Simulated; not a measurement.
# V_O-Zn_Al in Al2O3 (R-3c), charge −1, part 2 of 2

How does the lattice of Al2O3 (R-3c) respond to V_O-Zn_Al at charge −1, and which states lie at the filling edge? The model is a cell of 80 host atoms with 1 site emptied and Zn put on another atom's site.

Plane-wave PAW DFT, PBEsol; relaxation and single points of a defect supercell at fixed charge in a uniform background.

So far: The starting structure; Relaxation, PBEsol.

### Step 2. Relaxation, PBEsol (continued)

Level of this step: plane-wave PAW DFT, PBEsol; relaxation of all atoms of a defect supercell at fixed charge in a uniform background; PAW set soft_1.

The steps of the relaxation:

```
step  energy less that of the first step (eV)  largest force component (eV/Å)
   1                                   0.0000                          2.6858
   2                                  -1.7798                          1.4688
   3                                  -3.0398                          0.6479
   4                                  -3.1039                          0.3435
   5                                  -3.1439                          0.1489
   6                                  -3.1619                          0.1453
   7                                  -3.1740                          0.1949
   8                                  -3.1838                          0.0738
   9                                  -3.1872                          0.0515
  10                                  -3.1884                          0.0565
  11                                  -3.1861                          0.0875
  12                                  -3.1891                          0.0281
  13                                  -3.1890                          0.0231
  14                                  -3.1892                          0.0058
```

Relaxation steps 11, 13 were tried and not accepted.

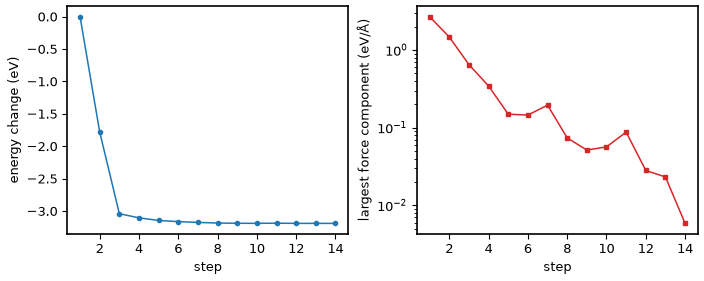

Energy and largest force along the relaxation.

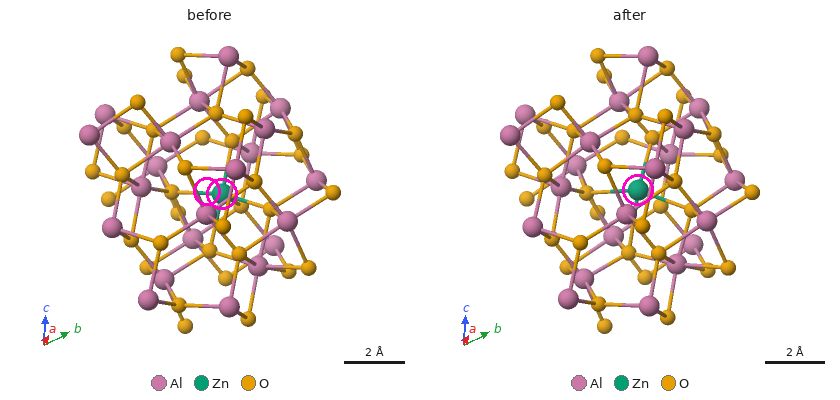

Before and after: the atoms that start within 5 Å of the centre. Zn2, which moves most, is ringed if it is among them. A ring with no atom in it marks the empty centre.

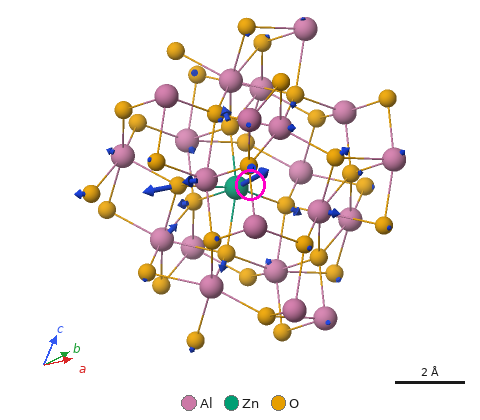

Displacements in the relaxation from the typed sites near the centre, exaggerated, the mean shift taken out; the longest in the cell stands for 0.34 Å. A ring marks the centre wherever it is empty.

The atoms that moved most (Å, from the sites as typed, ahead of the random displacement, the mean shift of all atoms taken out):

```
atom      dx      dy      dz  length
 Zn2   0.237  -0.041   0.243   0.342
 O18   0.053  -0.109  -0.203   0.237
Al52  -0.069  -0.040  -0.107   0.133
 O20  -0.082  -0.094   0.031   0.129
 O47   0.024   0.058  -0.075   0.098
 O25  -0.055  -0.016  -0.078   0.097
Al41   0.041   0.052   0.069   0.096
 Al1  -0.010  -0.017   0.093   0.095
```

The largest force component ends at 0.0058 eV/Å, within the tolerance of 0.02 eV/Å. The energy fell by 3.19 eV, counted from the randomly displaced start.

Neighbours of the ideal centre at the end:

```
atom  distance (Å)
 Zn2         0.618
Al52         2.260
 O47         2.288
 O26         2.311
 O18         2.358
 O20         2.363
Al41         2.555
 O16         2.717
Al53         2.730
```

### Step 3. Levels and charges at this geometry

The relaxed structure is kept and the sampling changed to a 2×2×2 shifted mesh. This run also reports how far each state near the gap is spread, and the spin density at the nuclei.

The sampling is now a 2×2×2 shifted mesh.

Contents of qm1_M2.point/input.yaml:

```yaml
crystal:
  checkpoint: "../qm1_M2.relax.run"
  host: checkpoint
total_charge: -1
basis:
  ecutwfc: 420
  xc_grid: 2
hamiltonian:
  xc: pbesol
  pseudopotentials: { kind: paw, paw: { folder: soft_1 }, xc_functional: pbe }
kpoints:
  mp_grid: { grid: [2, 2, 2], shift: [0.5, 0.5, 0.5] }
magnetization:
  spin_polarized: true
  initial_magnetization: 2
  spin_locking: { lock_magnetization: hard }
scf:
  occupations: { method: fermi_dirac, width: 0.01 }
  max_iter: 60
output:
  forces: true
  eigenvalues: true
  charged_corrections:
    epsilon: [3.29, 3.29, 3.26]
    static_epsilon: [9.66, 9.66, 11.75]
    defect_position: [0.525512, 0.35197, 0.449054]
  eigenstates: { localisation: true }
  populations: true
  efg: {}
  band_densities: [{ bands: [v1, v1] }, { bands: [c1, c1] }]
  write_density: true
  write_potential: true
  volumetric_format: npy
checkpoint:
  read: "../qm1_M2.relax.run"
  write: "../qm1_M2.point.run"
  compress: false
  write_wavefunctions: false
  write_every: 100000
```

Started as:

```
> dft run input.yaml --threads 4 --pin off --max-ram 7536MiB --backend cpu --events-out ev --progress --plain --runs-dir out
```

Numbers of over 12 decimals in the logs are rounded to 6 here.

The log of the run:

```text
[...]
crystal.checkpoint: the structure is that of <dir>, a `relax` run, at its step 14: its result, under pbesol at a charge of -1 e; 79 atoms read, 0 with a starting moment; crystal.structure_sha256 for this input is
[...]
Crystal: 79 atoms, lattice volume = 684.717 Å³
Basis set: ecut = 420 eV, 13355 PW (Γ), exchange–correlation on 144×144×144 points (8 copies of the dense FFT grid, shifted against one another)
Bands: 274, of which v1, the nominal top of the filled ones, is band 194 counted from 1 (193 counted from 0)
Symmetry: 1 space group operations
[...]
k-points: 4 of 8 (time reversal used)
[...]
Stability of the state it starts from, as read at its close in the collinear treatment: not read negative (Ritz values of 1 − χ₀K, real part plus size of imaginary part, from 1.1 to 1.5, by its mixing steps under no symmetry); [...]
Starting moments: Σ|m| = 2 μB on 79 of 79 sites; this step starts from the density that it was given
[...]
iter 1 solved again at ethr=4.16e-6 eV; its pass at ethr=3.10e-3 eV (dr2=1.61e-2 eV) is discarded
[...]
SCF iter   8: F=-46005.722047 eV  HF=-46005.722047 eV  |F-HF|=8.00e-10  |Δ(HF+E_count)|=   1.56e-8  Δρ=8.23e-7 (↑8.23e-7 ↓7.93e-7)  dr2=1.30e-8  dr2_m=6.21e-10  M=2.000 μB ∫|m|=2.033 μB  ethr=2.58e-11  ⟨swp⟩=16.0  Hψ=15726  notcnv=0
SCF 1 converged in 8 iterations: F = -46005.722047 eV  dr2 = 1.30e-8
[...]
SCF converged after 8 iterations
[...]
Magnetization: 2.0000 μB (195.0000 up, 193.0000 down)
Absolute magnetization: 2.0434 μB (∫|ρ↑−ρ↓|, with the PAW one-centre terms)
[...]
Per-site moments (μB) at R_I (Å): [(0.000223429, 0.775313), (0.102176, 0.823089), (0.00093173, 0.765410), [... 76 left out ...]
Free energy (F): -46005.722047 eV
[...]
Internal energy: -46005.722047 eV  (E = F + TS)
E sigma→0 (E₀):  -46005.722047 eV
Fermi energy:    12.250368 (↑ 13.829625, ↓ 9.462825) eV
[...]
--- Forces (eV/Å), atoms counted from 1 ---
  atom   1  Al     0.00970420    -0.02290592     0.04582058
  atom   2  Zn     0.06891359    -0.04534270     0.05025129
  [... 13 atoms left out ...]
  atom  16  O      0.03321517    -0.10100697     0.00159763
  [... 1 atom left out ...]
  atom  18  O     -0.00767613    -0.03525368    -0.12661091
  [... 1 atom left out ...]
  atom  20  O     -0.13064489    -0.05366718     0.01825960
  [... 5 atoms left out ...]
  atom  26  O     -0.04581622     0.04241835     0.00533562
  [... 14 atoms left out ...]
  atom  41  Al     0.01519651    -0.07250903    -0.09453159
  [... 5 atoms left out ...]
  atom  47  O      0.01405284     0.01320429    -0.04473251
  [... 4 atoms left out ...]
  atom  52  Al    -0.10052077     0.04251554     0.11418749
  atom  53  Al    -0.02259601     0.08926870    -0.11343296
  [... 2 atoms left out ...]
  atom  56  O      0.00349845    -0.00957517     0.04397268
  [... 23 atoms left out ...]
  max |Σ_I F_I| component: 3.86e-5 eV/Å
--- PAW observables at the nuclei: V_zz in 10²¹ V/m², potentials from the cell's mean, atoms counted from 1 ---
  [... 2 lines on atoms farther from the defect left out ...]
  atom   2  Zn V_zz =    +7.541887   η = 0.4125   by run symmetry: allowed
            electrostatic potential = -3946.159167 V   contact ρ = 169694.768741 e/Å³   contact ρ_s (e/Å³): all electrons +20.332764, valence +20.404851
  [... 26 lines on atoms farther from the defect left out ...]
  atom  16  O  V_zz =    -4.296383   η = 0.4063   by run symmetry: allowed
[...]
atom  18  O  V_zz =    -4.008149   η = 0.3988   by run symmetry: allowed
[...]
atom  20  O  V_zz =    -3.264284   η = 0.1996   by run symmetry: allowed
[...]
atom  26  O  V_zz =    -2.749485   η = 0.8562   by run symmetry: allowed
[...]
atom  41  Al V_zz =    -1.049901   η = 0.6783   by run symmetry: allowed
[...]
atom  47  O  V_zz =    +2.792343   η = 0.9272   by run symmetry: allowed
[...]
atom  52  Al V_zz =    -1.258316   η = 0.6953   by run symmetry: allowed
[...]
atom  53  Al V_zz =    +1.521712   η = 0.1394   by run symmetry: allowed
[...]
atom  56  O  V_zz =    -3.852853   η = 0.5127   by run symmetry: allowed
[...]
F Makov-Payne    = n/a  (the rows are of the electrons' constant alone; dft place-levels tells what screens the charge)
[...]
--- Band table (eV; the first three rows and the last of 8) ---
[...]
[... further k-points left out ...]
--- Löwdin populations: 79 sites ---
  site symbol       q [e]    m [muB]
     0     Al      1.7912     0.0028
     1     Zn     10.6329     0.2325
  [... 13 atoms left out ...]
    15      O      6.7714     0.0469
  [... 1 atom left out ...]
    17      O      6.8421     0.0890
  [... 1 atom left out ...]
    19      O      6.8690     0.0424
  [... 5 atoms left out ...]
    25      O      6.8642     0.0273
  [... 14 atoms left out ...]
    40     Al      2.0611     0.4661
  [... 5 atoms left out ...]
    46      O      6.8374     0.0469
  [... 4 atoms left out ...]
    51     Al      1.9944     0.3008
    52     Al      1.8731     0.1961
  [... 2 atoms left out ...]
    55      O      6.7781     0.0207
  [... 23 atoms left out ...]
  spilling = 0.008215 (of n_electrons = 388.000000)
--- Band densities, each state counted as filled ---
  window                                       electrons  max residual (eV)  cut levels
  bands: [v1, v1]                    1.000000 + 1.000000             1.3e-4           0
  bands: [c1, c1]                    1.000000 + 1.000000             1.9e-4           0
```

Wall time 2.5 min (4 threads of Arm Neoverse V1, shared host); peak memory 4 GiB; 9.9 min of CPU time.

Under PBEsol at a 2×2×2 shifted mesh the largest force component on this structure is 0.14 eV/Å, so it isn't at rest in these settings.

States next to the filling edge at the first k-point, on the run's own zero (eigenstates.tsv). The participation number counts the atoms that a state is spread over, of 79; bands count from 0.

```
spin  band  energy (eV)  occupation  participation  largest share on  share
down   187        7.213        1.00           35.9               O47   0.07
down   188        7.324        1.00           40.3                O6   0.06
down   189        7.362        1.00           27.5               O47   0.11
down   190        7.469        1.00           17.4               O18   0.15
down   191        7.693        1.00            3.9               O25   0.49
down   192        8.015        1.00            8.5               O18   0.21
down   193       10.906        0.00            8.8               Zn2   0.27
down   194       14.001        0.00           75.0               Zn2   0.03
down   195       14.840        0.00           13.8               Zn2   0.17
down   196       15.309        0.00           34.8               Zn2   0.11
down   197       15.409        0.00           16.9              Al41   0.12
  up   189        7.328        1.00           39.4               O47   0.06
  up   190        7.413        1.00           24.2               O18   0.11
  up   191        7.663        1.00            4.0               O25   0.48
  up   192        7.919        1.00            9.1               O18   0.19
  up   193        9.558        1.00            9.9               Zn2   0.23
  up   194       13.555        1.00           12.7              Al41   0.17
  up   195       14.064        0.00           59.4              Al41   0.06
  up   196       14.737        0.00           11.6              Al53   0.17
  up   197       14.933        0.00           19.0               Zn2   0.15
  up   198       15.539        0.00           68.6              Al53   0.04
  up   199       16.352        0.00           65.2                O8   0.02
```

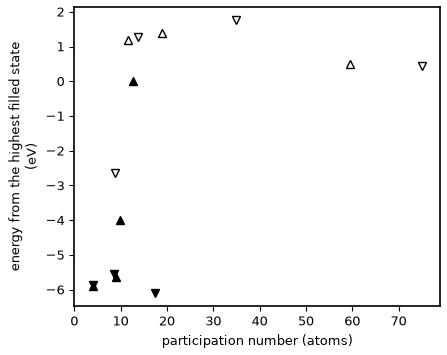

States next to the filling edge at the first k-point: energy against spread. Filled marks are occupied, open marks empty; triangles up and down are the spins.

Under PBEsol at the first k-point of a 2×2×2 shifted mesh, the highest filled state is spin up, spread over 13 of 79 atoms, and the lowest empty one, 2.65 eV below it, is spin down, spread over 9 of 79 atoms.

Löwdin populations of the atoms near the centre, and their excess over far atoms of the same element, which can also hold differences between inequivalent host sites (the log counts sites from 0):

```
atom  distance from the centre (Å)  electrons  excess
 Zn2                          0.62     10.633       -
Al52                          2.26      1.994   0.239
 O47                          2.29      6.837   0.059
 O26                          2.31      6.864   0.085
 O18                          2.36      6.842   0.063
 O20                          2.36      6.869   0.090
Al41                          2.56      2.061   0.305
 O16                          2.72      6.771  -0.007
```

The largest moments in the atoms' spheres: Zn2 0.10, O18 0.08, Al41 0.07, O57 0.06, O47 0.04, O16 0.04 μB.

Isotropic hyperfine couplings from the contact spin densities (Fermi contact term with core polarisation, no dipolar part), the largest:

```
atom  isotope  distance from the centre (Å)  contact spin density (e/Å³)  A (MHz)
Al41     27Al                          2.56                         5.30    457.4
 Zn2     67Zn                          0.62                         20.3    422.2
Al52     27Al                          2.26                         2.05    176.7
Al53     27Al                          2.73                        0.971     83.9
 O18      17O                          2.36                         1.61    -72.1
 O57      17O                          3.54                         1.47    -65.8
 O20      17O                          2.36                        0.668    -30.0
 O16      17O                          2.72                        0.631    -28.3
Al13     27Al                          5.26                        0.315     27.2
Al14     27Al                          3.90                        0.304     26.3
```

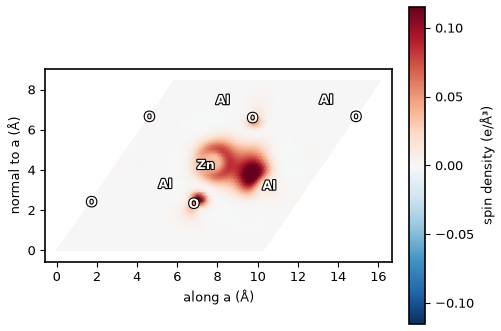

Spin density in the ac plane at fractional y = 0.352, through the centre, with atoms of Al and Zn and O within 0.45 Å of it.

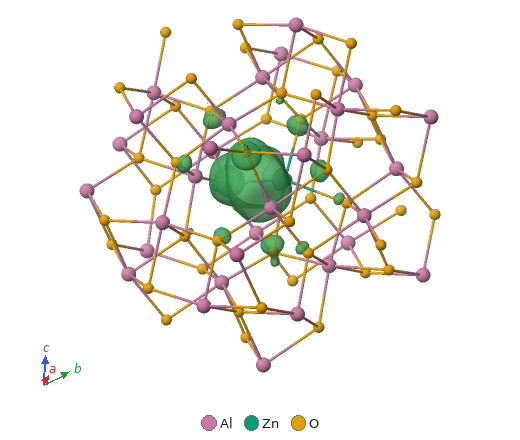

Surface of spin density = 0.057 e/Å³, which holds about 50 % of the integral of its size. Atoms within 5.5 Å of the centre are drawn.

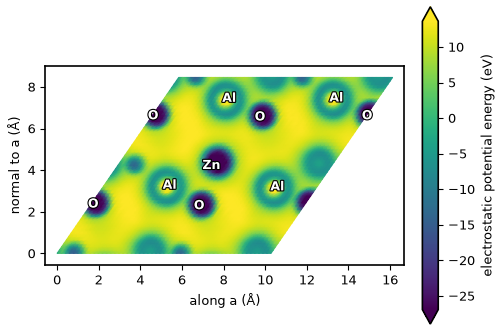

Electrostatic potential energy in the ac plane at fractional y = 0.352, through the centre, with atoms of Al and Zn and O within 0.45 Å of it. With pseudopotentials it is smooth inside the atoms' cores, unlike the true potential.

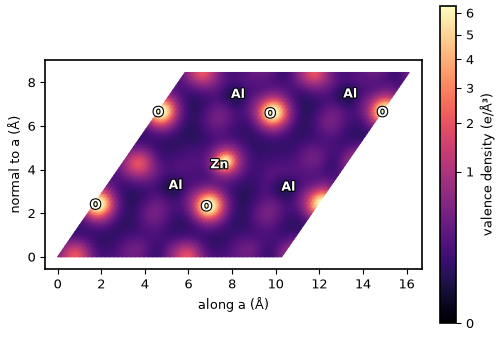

Valence density in the ac plane at fractional y = 0.352, through the centre, with atoms of Al and Zn and O within 0.45 Å of it. It is the smooth field of the valence electrons, not physical close to the nuclei. The colour scale is stretched toward low values.

From the caveats of place-levels on the PBEsol run of this state at a 2×2×2 shifted mesh, each cut to its opening words:

- charge −1 (2 μB): it parts from the run at its places by a charge that spreads by about 1.6 Å along one vector (1.4 Å or more is wide), by its potential at epsilon [3.29, 3.29, [...]
- charge −1 (2 μB): its displacements don't fall off away from the defect: farther atoms stand 0.017 Å off the host's places
- charge −1 (2 μB): its moments are held at its close (magnetization.spin_locking), by a field of 1.344 eV a Bohr magneton, and its energy and levels are of the state that this [...]

### Step 4. What came out

```
charge                                                                 : −1
total moment                                                           : 2.00 μB, locked in the input
energy over the lowest state of this charge, uncorrected               : 3.82 eV
energy gained in the first finished relaxation of this state as set up : 3.19 eV, from the randomly displaced start
largest displacement from the ideal sites                              : 0.34 Å
atoms nearest to the centre                                            : Zn 0.62, Al 2.26, O 2.29, O 2.31, O 2.36, O 2.36 Å
correction by place-levels, image charge and alignment (PBEsol)        : 0.30 eV
highest filled state at the first k-point                              : spin up, spread over 13 of 79 atoms
lowest empty state at the first k-point                                : 2.65 eV below it, spin down, spread over 9 of 79 atoms
largest contact hyperfine coupling                                     : 457 MHz (27Al, Al41)
```

At charge −1 the cell relaxes by 3.19 eV from its start (a figure that depends in part on that start) in its first finished relaxation; after the last one (PBEsol) atoms stand up to 0.34 Å from the ideal sites; at the first k-point the highest filled state is spread over 13 of 79 atoms and the lowest empty one lies 2.65 eV below it. place-levels (PBEsol) holds charge −1 at 0 μB (lowest) and 2 μB (3.83 eV over the lowest), and puts (0/−1) at 2.75 eV above the valence top, with a gap of 6.04 eV. Another run of this charge, with another spin or start, lies 3.82 eV lower under PBEsol at a 2×2×2 shifted mesh, so this is not the ground state. The energy fell by 3.189 eV from the randomly displaced start; against the sites as typed, Zn2 ends farthest off, by 0.34 Å, once the mean shift is taken out. Limits: PBEsol makes the gap too small and tends to spread out bound carriers; force components of up to 0.14 eV/Å remain in a run at the final settings.

[Logs are printed without paths, hosts, clocks, repeated set-up lines and the standing remarks that a program may print on its own settings, such as how far it seeks lower states.]

[Hosts, paths, dates, database ids (printed as entryN), source tags and the programs' standing remarks are cut or masked in the printed files.]

[A defect's name tells the site on which it was built; relaxed atoms can leave that site.]

[For some hosts the program warned that the k-mesh of the response run may be too coarse for force constants and the static dielectric constant; such warnings are not shown here.]
